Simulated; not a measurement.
# Single-point calculation, with input and output: HfRu3

System: HfRu3 (4 atoms in the cell).
Method: DFT PBE, scalar-relativistic, plane waves, PAW, no spin polarisation.

The structure derives from a Materials Project entry. It belongs to a series of runs on one base structure; here: structure listed in a database for this formula (Pm-3m, No. 221). Figures and captions count atoms from 1; the log counts them from 0 in places.

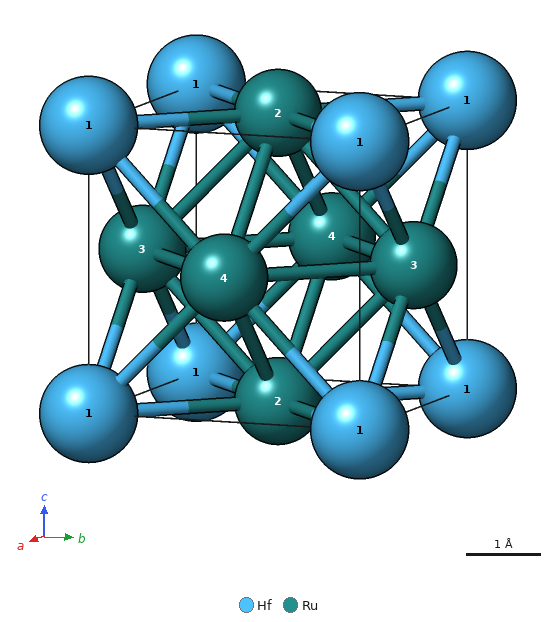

*The structure (ball-and-stick view of the cell of the calculation, seen slightly off an axis; atoms are numbered from 1 in the order of the input).*

Near neighbours in the crystal (not all of them lie inside the picture): Hf has 12 Ru at 2.80 Å; Ru has 4 Hf at 2.80 Å and 8 Ru at 2.80 Å.

## Input
```yaml
crystal:
  lattice:
    - [3.955773, 0.0, 0.0]
    - [0.0, 3.955773, 0.0]
    - [0.0, 0.0, 3.955773]
  atoms:
    - { symbol: Hf, position: [0.0, 0.0, 0.0] }
    - { symbol: Ru, position: [0.5, 0.5, 0.0] }
    - { symbol: Ru, position: [0.5, 0.0, 0.5] }
    - { symbol: Ru, position: [0.0, 0.5, 0.5] }
basis:
  ecutwfc: 420
kpoints:
  mp_grid: { grid: [4, 4, 4] }
hamiltonian:
  xc: pbe
scf:
  occupations: { method: gaussian, width: 0.1 }
  lower_state_search: "off"
output:
  forces: true
  stress: true
  eigenvalues: true
```

Launch command:
```bash
dft run input.yaml --threads 1 --pin off --max-ram 2560MiB --backend cpu --events-out ev --progress --plain --runs-dir out
```

## What the program printed
```
Engine: dft, x86_64-unknown-linux-gnu
Pseudopotentials: kind: paw
Pseudopotential: Hf, paw, valence charge 26, recommended cutoff 420 eV (normal), Hf.paw
Pseudopotential: Ru, paw, valence charge 16, recommended cutoff 420 eV (normal), Ru.paw
Functional definition: PBE
  parameter kappa = 0.804
  parameter beta = 0.06672455060314922
  exchange = pbe_x(kappa = kappa, mu = beta*pi^2/3)
  correlation = pbe_c(beta = beta)
Crystal: 4 atoms, lattice volume = 61.900 Å³
Basis set: ecut = 420 eV, 1213 PW (Γ), exchange–correlation on 54×54×54 points (8 copies of the dense FFT grid, shifted against one another)
Bands: 45, of which v1, the nominal top of the filled ones, is band 37 counted from 1 (36 counted from 0)
Symmetry: 48 space group operations
Space group: Pm-3m (ITA 221), of the structure as read, at distance tolerance 4.0e-5 Å
k-points: 10 of 64
Non-local potential: Hf, projectors of the file, l = 0: 3, l = 1: 2, l = 2: 2, l = 3: 3
Non-local potential: Ru, projectors of the file, l = 0: 3, l = 1: 2, l = 2: 2, l = 3: 1
PAW form: soft (Blöchl's): semilocal exchange-correlation on the pseudo side does not see the compensation charge
PAW one-centre angular grid: Hf, 590 points (default); XC on 64 Gauss nodes
PAW one-centre angular grid: Ru, 590 points (default); XC on 64 Gauss nodes
Initial density: superposition of atomic densities (neutral atoms: chi_scale 0, normalization atom), corrected by the library's trained network
Initial wavefunctions: pseudopotential atomic-orbital guess
Functional: x = pbe(κ = 0.804, μ = 0.2195149727645171), c = pbe(β = 0.06672455060314922)
SCF iter   1: F=—  HF=-33358.033301 eV  |F-HF|=—  |Δ(HF+E_count)|=         —  Δρ=5.71e-3  dr2=2.49e-2  ethr=1.77e-3  ⟨swp⟩=4.6  Hψ=1379  notcnv=0  defer=1
preconditioner: auto → Kerker (q_TF=auto, 2.811 Å⁻¹)  [metal: Δε(μ)=0.020 eV  Ē_g=11.135 eV  σ=0.100 eV  W_gap=0.11  n_scr=26 (ndim 8)  ℏωp=32.7 eV  f_vac=0.000  D(μ)=8.05/eV (n_scr^D=122)]
SCF iter   2: F=—  HF=-33358.033364 eV  |F-HF|=—  |Δ(HF+E_count)|=   6.31e-5  Δρ=2.77e-3  dr2=5.80e-3  ethr=3.36e-5  ⟨swp⟩=2.0  Hψ=721  notcnv=0  defer=2
SCF iter   3: F=—  HF=-33358.033063 eV  |F-HF|=—  |Δ(HF+E_count)|=   3.01e-4  Δρ=6.70e-4  dr2=1.65e-4  ethr=7.83e-6  ⟨swp⟩=2.0  Hψ=628  notcnv=0  defer=3
SCF iter   4: F=—  HF=-33358.032939 eV  |F-HF|=—  |Δ(HF+E_count)|=   1.24e-4  Δρ=3.23e-4  dr2=7.45e-5  ethr=2.22e-7  ⟨swp⟩=2.6  Hψ=720  notcnv=0  defer=3
SCF iter   5: F=—  HF=-33358.032922 eV  |F-HF|=—  |Δ(HF+E_count)|=   1.74e-5  Δρ=1.14e-4  dr2=9.22e-6  ethr=1.01e-7  ⟨swp⟩=2.0  Hψ=616  notcnv=0  defer=3
SCF iter   6: F=—  HF=-33358.032920 eV  |F-HF|=—  |Δ(HF+E_count)|=   1.84e-6  Δρ=2.68e-5  dr2=3.60e-7  ethr=1.25e-8  ⟨swp⟩=2.0  Hψ=652  notcnv=0  defer=3
SCF iter   7: F=-33358.032920 eV  HF=-33358.032920 eV  |F-HF|=1.14e-8  |Δ(HF+E_count)|=   3.74e-8  Δρ=5.68e-6  dr2=1.22e-8  ethr=1.35e-10  ⟨swp⟩=7.2  Hψ=1806  notcnv=0
SCF 1 converged in 7 iterations: F = -33358.032920 eV  dr2 = 1.22e-8
  greatest PAW one-centre occupation: 0.999 electrons in one spin orbital (limit 2), on the Hf atom at site 0 (counted from 0), in its partial waves of l = 0
```

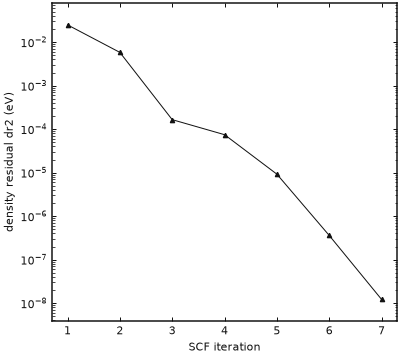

*Convergence of the self-consistent field: density residual dr2 against the SCF iteration.*

The residual falls at every step.

```
SCF converged after 7 iterations
Free energy (F): -33358.032920 eV
Harris-Foulkes:  -33358.032920 eV  (|F-HF|=1.14e-8)
Internal energy: -33357.993571 eV  (E = F + TS)
E sigma→0 (E₀):  -33358.013245 eV
Entropy (-TS):   -0.039349 eV (-9.837 meV/atom)
Fermi energy:    22.057862 eV
--- Per-component energies (eV) ---
  E_band       = -81.664661
  E_kinetic    = 1970.271214
  E_local      = -8791.572389  (includes V_loc(G=0)·N_el)
  E_nonlocal   = -211.762846
  E_hartree    = 3591.480125
  E_xc         = -872.336479
  E_vxc        = -984.567052  (∫ρ·V_xc dr)
  E_paw        = -17312.230439  (= ΣΔE_a)
  E_vpaw       = 753.004457  (= ΣTr[D̂ρ^β])
  E_aug_tail   = -0.000478  (compensation charges beyond the density's cutoff)
  E_ewald      = -11731.842277
  E_smearing   = -0.039349  (= −TS)
  E_closure    = -0.000000  (closes the sum)
  Σ components = -33358.032920   (vs F -33358.032920, Δ=0.00e0)
--- Forces (eV/Å), atoms counted from 1 ---
  atom   1  Hf     0.00000000    -0.00000000    -0.00000000
  atom   2  Ru     0.00000000    -0.00000000     0.00000000
  atom   3  Ru    -0.00000000    -0.00000000     0.00000000
  atom   4  Ru     0.00000000     0.00000000    -0.00000000
  max |Σ_I F_I| component: 7.36e-29 eV/Å
--- Stress (GPa, compression-positive) ---
       -0.275295      -0.000000       0.000000
       -0.000000      -0.275295       0.000000
       -0.000000       0.000000      -0.275295
  P = ⅓ Tr σ = -0.2753 GPa (-2.753 kbar)
--- Band table (eV; the first three rows and the last of 10) ---
  k-point 0: bands = ["-50.1588", "-50.0523", "-50.0523", "-39.0377", "-20.3659", "-20.3659", "-20.3659", "-20.0383", "-20.0383", "-20.0383", "-19.8917", "-19.8917", "-19.8917", "-7.7460", "-7.7460", "-7.7460", "11.0223", "11.0223", "11.0223", "11.0255", "11.0255", "11.0255", "11.0315", "14.8418", "16.9994", "17.0309", "17.0309", "17.6023", "17.6023", "17.6023", "20.7198", "20.7198", "20.7198", "22.6765", "22.6765", "23.7955", "24.2748", "24.2748", "24.2748", "25.9726", "25.9726", "25.9726", "26.9513", "26.9513", "28.5955"]
  k-point 1: bands = ["-50.1451", "-50.0658", "-50.0522", "-39.0380", "-20.3275", "-20.3275", "-20.2987", "-20.0529", "-20.0529", "-20.0424", "-19.9631", "-19.9156", "-19.9156", "-7.7874", "-7.7555", "-7.7555", "11.0171", "11.0177", "11.0203", "11.0203", "11.0253", "11.0253", "11.0284", "15.6716", "17.3965", "17.5833", "17.6475", "17.9479", "18.1692", "18.1692", "20.1866", "21.0425", "21.0425", "22.0587", "22.3226", "22.3226", "22.7175", "23.1399", "23.4661", "24.2768", "25.5726", "25.5726", "26.3539", "26.5498", "28.4707"]
  k-point 2: bands = ["-50.1230", "-50.0878", "-50.0521", "-39.0384", "-20.2763", "-20.2763", "-20.1430", "-20.1228", "-20.0831", "-20.0831", "-20.0465", "-19.9366", "-19.9366", "-7.8283", "-7.7650", "-7.7650", "11.0104", "11.0121", "11.0184", "11.0184", "11.0251", "11.0251", "11.0254", "17.2528", "17.4965", "18.3035", "18.5589", "18.6133", "19.3418", "19.5904", "19.5904", "19.9441", "19.9441", "21.1734", "21.4804", "21.8161", "21.8161", "21.8923", "22.9782", "24.2788", "24.4590", "24.4590", "25.4936", "25.8537", "28.3717"]
  k-point 9: bands = ["-50.0871", "-50.0871", "-50.0871", "-39.0366", "-20.5413", "-20.3030", "-20.3030", "-20.3030", "-19.9364", "-19.9364", "-19.8751", "-19.8751", "-19.8751", "-7.7717", "-7.7717", "-7.7717", "11.0201", "11.0201", "11.0201", "11.0258", "11.0258", "11.0258", "11.0282", "17.0870", "17.2578", "17.2578", "17.2578", "20.0674", "20.0674", "20.0674", "20.6487", "20.6487", "20.6487", "21.1774", "21.1774", "23.1261", "23.7033", "23.7033", "23.7033", "23.8419", "23.8419", "23.8419", "26.4006", "26.4006", "26.4006"]
```

## Results in brief

| quantity | value |
| --- | --- |
| outcome | converged |
| space group (tolerance 0.01 Å) | Pm-3m (221) |
| electrons treated | 74 |
| free energy | −33358.0329 eV |
| Fermi energy | 22.058 eV |
| gap on the k-point mesh | none (metallic) |
| pressure | −0.28 GPa |
| largest force (length of the vector) | under 0.001 eV/Å |
| hardware | 1 thread of Intel Xeon @ 2.90GHz (Ice Lake), 192 GiB of memory available, shared host |
| wall time | 1.9 s |
| peak memory | 0.38 GiB |

## Remarks

Spin–orbit coupling is left out, which matters for Hf.
